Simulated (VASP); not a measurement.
# Electronic density of states of NbP

NbP (space group I4₁md, No. 109); a = 3.318 Å and c = 11.284 Å. Calculated in VASP with the PBEsol functional (14 × 14 × 14 k-points). The cell was relaxed with PBEsol. Zero is the Fermi level.

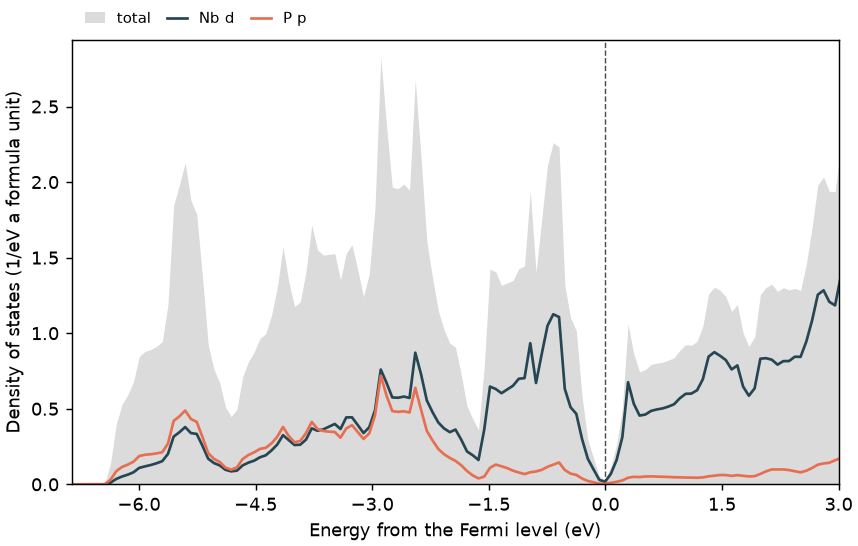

The density of states at the Fermi level is 0.026 per eV and formula unit; within 0.3 eV of it the states are mostly Nb d (about 60 %). The Fermi level lies in a dip, since the 2 eV below it average 1.1. From about −6.4 eV up to zero the filled states follow one another without a break and hold 8 electrons a formula unit. The run's other 10 electrons a formula unit lie deeper. Shares are parts of the total, and like the curves by orbital they count only what lies inside spheres round the atoms.

Run time: 97 s on 4 MPI ranks of AMD EPYC 9R45 (Zen 5), shared host (VASP, SCF and DOS, PBEsol, NbP, 4 atoms, k-mesh 14×14×14, cutoff 400 eV).
